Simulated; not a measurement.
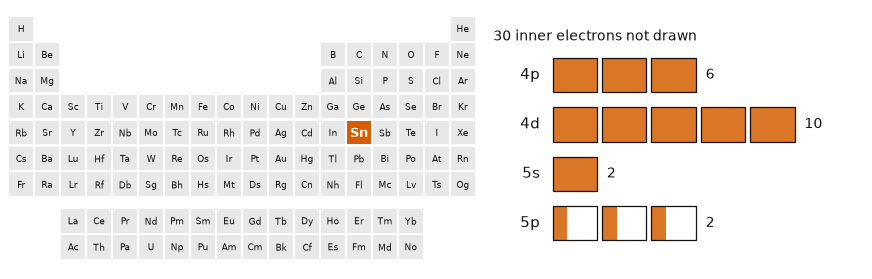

**Figure 1.** Left, the place of tin in the periodic table; right, the outer shells as the input fills them: a box for each of the 2l + 1 orbitals, shaded by the share of the shell that is filled, with the electron count at the right.

**Sn: atomic calculation**

- system: the neutral tin atom in the configuration [Kr] 4d10 5s2 5p2 (high spin).
- method: scalar-relativistic Kohn-Sham, LDA (Slater exchange, Perdew-Zunger correlation), spin-polarised, spherical densities, finite nucleus (the in-house radial solver)

### Summary

| quantity | value |
| --- | --- |
| outcome | converged |
| total energy | −6171.7232 hartree |
| kinetic energy | 6441.7087 hartree |
| electron–nucleus energy | −14929.5275 hartree |
| Hartree energy | 2475.4963 hartree |
| exchange–correlation energy | −159.400682 hartree |
| radius at density 0.001 e/bohr³ | 4.71 bohr |
| SCF iterations | 14 |
| hardware | 1 CPU thread, shared host |

### The input
```
Z 50
configuration [Kr] 4d10 5s2 5p2
relativity scalar-relativistic
functional lda,pz
spin polarised
nucleus finite rms 4.6519 fm
c 137.035999084
```

Energies in input and log are in hartree, lengths in bohr (the nuclear radius in fm).

### Output
```
1s      1   1.0000       -1064.92944215
2s      1   1.0000        -160.79843354
2p      1   3.0000        -144.44436182
3s      1   1.0000         -31.00681878
3p      1   3.0000         -25.66105590
3d      1   5.0000         -17.40372588
4s      1   1.0000          -4.90771035
4p      1   3.0000          -3.28777450
4d      1   5.0000          -0.95013874
5s      1   1.0000          -0.40943188
5p      1   2.0000          -0.15514284
1s      2   1.0000       -1064.92816878
2s      2   1.0000        -160.79791075
2p      2   3.0000        -144.44345636
3s      2   1.0000         -31.00574667
3p      2   3.0000         -25.65988414
3d      2   5.0000         -17.40266166
4s      2   1.0000          -4.90544010
4p      2   3.0000          -3.28511921
4d      2   5.0000          -0.94392445
5s      2   1.0000          -0.37484857
5p      2   0.0000          -0.11903392
Etot -6171.723181132762
Ekin 6441.7087413548215
Encl -14929.527505488959
Eh 2475.4962652698005
Exc -159.40068226842538
err 5.038467820515039e-10
it 14
```

### Orbitals

```tsv
orbital	occupation	energy (eV)	⟨r⟩ (bohr)	outer maximum (bohr)
1s up	1	−28978.2	0.02908	0.0188
1s down	1	−28978.2	0.02908	0.0188
2s up	1	−4375.5	0.1256	0.106
2s down	1	−4375.5	0.1256	0.106
2p up	3	−3930.5	0.1096	0.0850
2p down	3	−3930.5	0.1096	0.0850
3s up	1	−843.739	0.3399	0.308
3s down	1	−843.709	0.3399	0.308
3p up	3	−698.273	0.3381	0.301
3p down	3	−698.241	0.3381	0.301
3d up	5	−473.580	0.3148	0.251
3d down	5	−473.551	0.3148	0.251
4s up	1	−133.546	0.8184	0.745
4s down	1	−133.484	0.8183	0.745
4p up	3	−89.465	0.8861	0.788
4p down	3	−89.393	0.8856	0.788
4d up	5	−25.855	1.104	0.887
4d down	5	−25.685	1.098	0.886
5s up	1	−11.141	2.390	2.01
5s down	1	−10.200	2.377	1.99
5p up	2	−4.222	3.187	2.54
5p down	0	−3.239	3.275	2.53
```

### Slater integrals of the outer shells (hartree)

```csv
integral,value
"F0(5p,5p)",0.2843
"F2(5p,5p)",0.1482
"F0(5p,5s)",0.3205
"G1(5p,5s)",0.1991
"F0(5p,4d)",0.3658
"F2(5p,4d)",0.0873
"G1(5p,4d)",0.0302
"G3(5p,4d)",0.0257
"F0(5p,4p)",0.3717
"F2(5p,4p)",0.0675
"G0(5p,4p)",0.0120
"G2(5p,4p)",0.0151
"F0(5s,5s)",0.3778
"F0(5s,4d)",0.4673
```

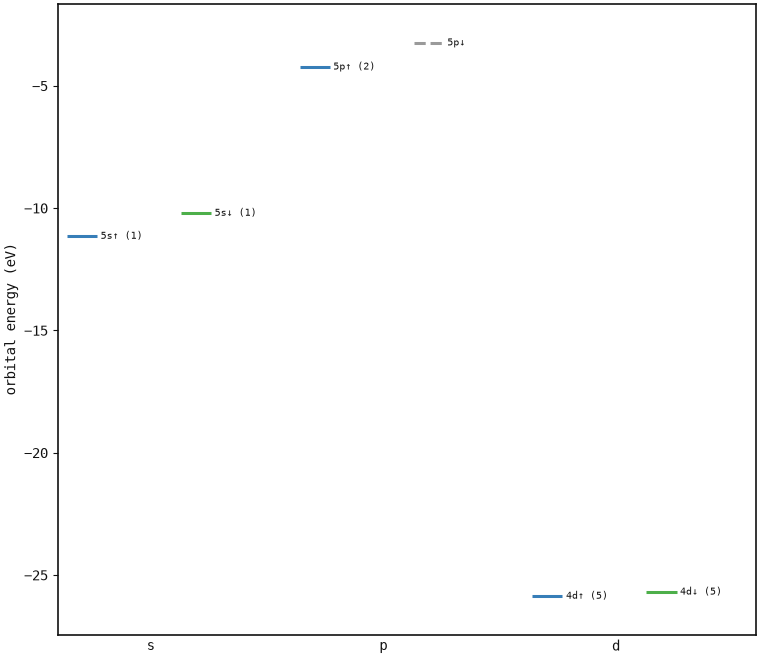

**Figure 2.** The outer levels are drawn by angular momentum (occupations in brackets, up spins at the left of each column and down spins at the right, empty levels dashed). The highest occupied level is 5p up at −4.22 eV. From the top down the occupied levels run 5p up (−4.22 eV), 5s down (−10.2 eV), 5s up (−11.1 eV), 4d down (−25.7 eV), 4d up (−25.9 eV). The lowest empty level drawn is 5p down at −3.24 eV. The largest exchange splitting (down less up) among the shells drawn in both spins is that of 5p, 0.983 eV. The measured ionisation energy (NIST) is 7.34 eV; minus the highest level, 4.22 eV, lies 43 % below it, as is usual for a semilocal functional, whose potential decays too fast.

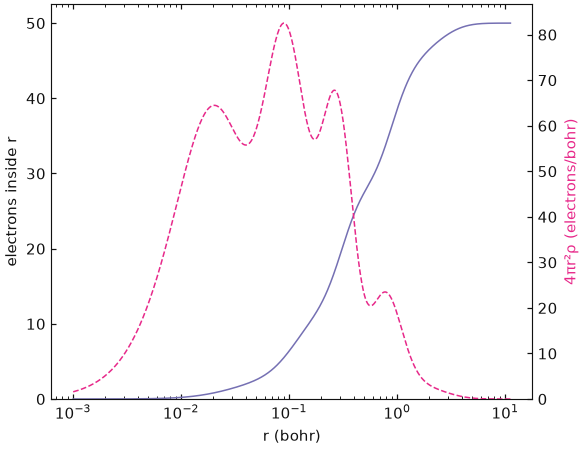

**Figure 3.** The number of electrons inside radius r (solid) and the radial density 4πr²ρ (dashed). The count levels off at 50 electrons. Half of them lie within 0.412 bohr, 90 % within 1.62 bohr and 99 % within 4.10 bohr. The radial density has minima at 0.0399, 0.173 and 0.573 bohr, where the count stands at 2.0, 11.2 and 29.1; these part the shells that the density resolves.

Run time: the run behind this needed 0.25 s (wall time) on one thread (processor not recorded).
